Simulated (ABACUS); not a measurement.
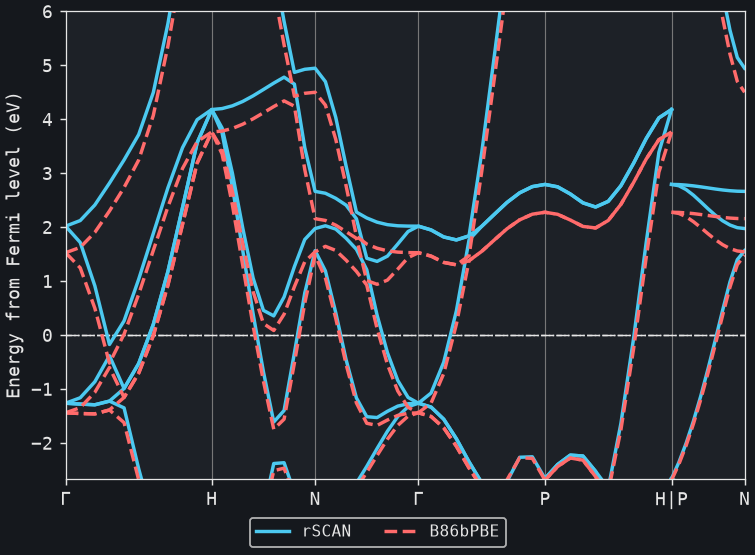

Band structures of bcc Mo, space group Im-3m (No. 229), 1 atom in the primitive cell (cubic a = 3.168 Å), by two methods on the same cell. Each is counted from its own Fermi level.

**What changes from one method to the other?**

Both give a metal. Levels within 1 eV of the Fermi level differ by 0.22 eV on average and by 0.43 eV at most (between N and Γ). Filled levels 1 to 5 eV under it lie 0.08 eV higher on average in rSCAN than in B86bPBE.

Settings. rSCAN: SG15 ONCV 1.2 PBE, no spin polarisation, no spin-orbit coupling, 1279 eV cutoff, Fermi-Dirac smearing of 0.05 eV (ABACUS). B86bPBE: SSSP 1.3 efficiency PBE, no spin polarisation, no spin-orbit coupling, 748 eV cutoff, Fermi-Dirac smearing of 0.05 eV (ABACUS 3.10.1).

The density is read from an earlier self-consistent run, whose mesh may be coarse. The potentials were made for another functional.

Wall-clock times: B86bPBE band structure, 0.73 s on 4 MPI ranks of Intel Xeon 6975P-C (Granite Rapids); rSCAN band structure, 4.5 s on 4 MPI ranks of Intel Xeon Platinum 8488C (Sapphire Rapids). The times give a sense of scale, and aren't a controlled comparison. The hosts were shared, so the times are rough.
